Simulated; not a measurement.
**Run report: C2H6BN, single-point calculation**

System: C2H6BN.
Method: RKS r2SCAN-D4/def2-TZVPP.

The geometry comes from this level: PBE0-D4/def2-TZVP.

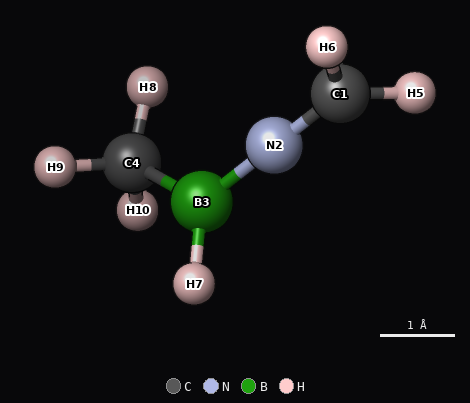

The structure as given in the input (ball-and-stick view, seen at a tilt; atoms are numbered from 1 in the order of the input). Bond lengths as drawn: B–C 1.57 Å, B–H 1.20 Å, B–N 1.36 Å, C–H 1.09 Å and C–N 1.24 Å.

**Input file**
```yaml
crystal:
  periodic: [false, false, false]
  atoms:
    - {symbol: C, position_ang: [-0.865143, 0.615880, 1.804057]}
    - {symbol: N, position_ang: [-0.455180, 0.526619, 0.637101]}
    - {symbol: B, position_ang: [-0.006293, 0.429806, -0.641892]}
    - {symbol: C, position_ang: [0.770055, -0.835051, -1.164551]}
    - {symbol: H, position_ang: [-1.862906, 0.267319, 2.090024]}
    - {symbol: H, position_ang: [-0.247581, 1.048726, 2.597840]}
    - {symbol: H, position_ang: [-0.236502, 1.369105, -1.355148]}
    - {symbol: H, position_ang: [0.906528, -1.611012, -0.409401]}
    - {symbol: H, position_ang: [1.755407, -0.539818, -1.539680]}
    - {symbol: H, position_ang: [0.241612, -1.271574, -2.018350]}
basis:
  gaussian: {orbitals: def2-TZVPP}
hamiltonian: {xc: r2scan, dispersion: d4}
```

Hardware: 2 threads of Arm Neoverse V2, 23 GiB of memory available, shared host.

Launch command:
```bash
dft run in.yaml --threads 2 --pin off --events-out ev --progress --plain --max-ram 4352MiB
```

**The program's output**
```
Functional definition: r2SCAN
  name "r2SCAN"
  cite "Furness, Kaplan, Ning, Perdew & Sun, J. Phys. Chem. Lett. 11, 8208 (2020) doi:10.1021/acs.jpclett.0c02405"
  cite "Furness, Kaplan, Ning, Perdew & Sun, J. Phys. Chem. Lett. 11, 9248 (2020) doi:10.1021/acs.jpclett.0c03077"
  parent r2scan
  parameter k0 = 0.174
  parameter k1 = 0.065
  parameter a1 = 4.9479
  exchange = r2scan_x(k0 = k0, k1 = k1, a1 = a1)
  correlation = r2scan_c
1038 factors; their error is unknown
mean field evaluation 1: about -4325.7408 eV, gradient 7.2e1 eV
mean field evaluation 2: about -4309.6647 eV, gradient 1.0e2 eV
mean field evaluation 4: about -4337.1524 eV, gradient 7.2e0 eV
mean field evaluation 8: about -4337.2788 eV, gradient 3.1e-1 eV
mean field evaluation 16: about -4337.2556 eV, gradient 9.2e-5 eV
mean field -4337.25564525 eV, -159.3912050655 hartree, gradient 2.7e-5 eV, S^2 0.000000; 0 other end points of the search recorded, 0 dependent functions left out
reference -4337.25565831 eV, -159.3912055456 hartree; 15, 15 occupied and 193, 193 virtual orbitals, 1038 factors
Total energy: -4337.29164062 eV, -159.3925278709 hartree
```

**Key numbers**

```csv
quantity,value
outcome,converged
total energy,−4337.2916 eV
mean-field energy,−4337.2557 eV
dispersion energy,−0.0360 eV
SCF solution under orbital rotations,stable
wall time,4.2 s (CPU time 7.9 s)
peak memory,0.21 GiB
```
